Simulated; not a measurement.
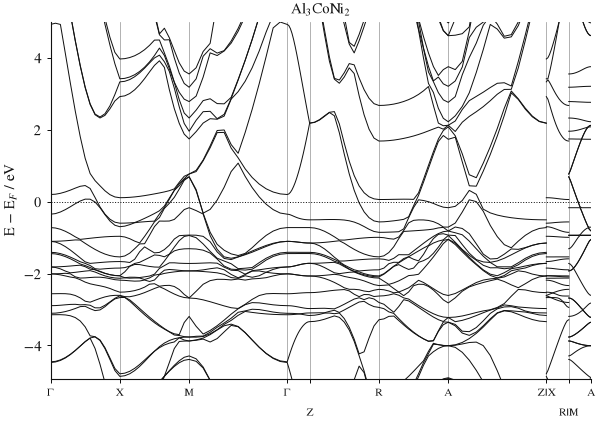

Band structure. Energies are counted from the Fermi level.

What lattice type does the k path imply?

Answer. A primitive tetragonal lattice: the path Γ–X–M–Γ–Z–R–A–Z|X–R|M–A runs through the special points of its Brillouin zone.

Input of the run:

```
crystal:
  lattice:
    - [2.85242059, 0.0, 0.0]
    - [0.0, 2.85242059, 0.0]
    - [0.0, 0.0, 8.8099449722]
  atoms:
    - { symbol: Al, position: [0.5, 0.5, 0.0] }
    - { symbol: Al, position: [0.5, 0.5, 0.3362535838] }
    - { symbol: Al, position: [0.5, 0.5, 0.6637464162] }
    - { symbol: Co, position: [0.0, 0.0, 0.5] }
    - { symbol: Ni, position: [0.0, 0.0, 0.8312011832] }
    - { symbol: Ni, position: [0.0, 0.0, 0.1687988168] }
basis:
  ecutwfc: 420
kpoints:
  mp_grid: { grid: [14, 14, 4] }
  band_path:
    path:
      - [[0.0, 0.0, 0.0], [0.0, 0.5, 0.0], [0.5, 0.5, 0.0], [0.0, 0.0, 0.0], [0.0, 0.0, 0.5], [0.0, 0.5, 0.5], [0.5, 0.5, 0.5], [0.0, 0.0, 0.5]]
      - [[0.0, 0.5, 0.0], [0.0, 0.5, 0.5]]
      - [[0.5, 0.5, 0.0], [0.5, 0.5, 0.5]]
    npoints: 14
hamiltonian:
  xc: pbe
scf:
  occupations: { method: gaussian, width: 0.1 }
  n_extra_bands: 15
output:
  forces: true
  stress: true
  eigenvalues: true
  populations: true
  dos: { projected: true, de: 0.02, nscf_kmesh: { grid: [17, 17, 5] } }
  bader: true
  write_density: true
  write_potential: true
  elf: true
  volumetric_format: npy
checkpoint:
  read: start.run
  write: ck
  compress: false
  write_wavefunctions: false
  write_every: 100000
```

Command:
```bash
dft run input.yaml --threads 1 --pin off --max-ram 2560MiB --backend cpu --events-out ev --progress --plain --runs-dir out
```

Does this material conduct, going by its bands?

Answer. A metal: 3 bands cross the Fermi level along this path.

Which levels at Γ lie nearest to the Fermi level?

Answer. At Γ the nearest levels lie 0.35 eV below and 0.20 eV above the Fermi level.

The run has no spin polarisation, so a magnetic state may lie lower. The structure is an invented one, so it need not be a known or stable phase.

Time and hardware: the PBE single point behind this (6 atoms in its input) needed 78 s of wall time on one thread of Intel Xeon 6975P-C (Granite Rapids), with a peak memory of 0.64 GiB. The host was shared, so the time is rough. The program was a development build.
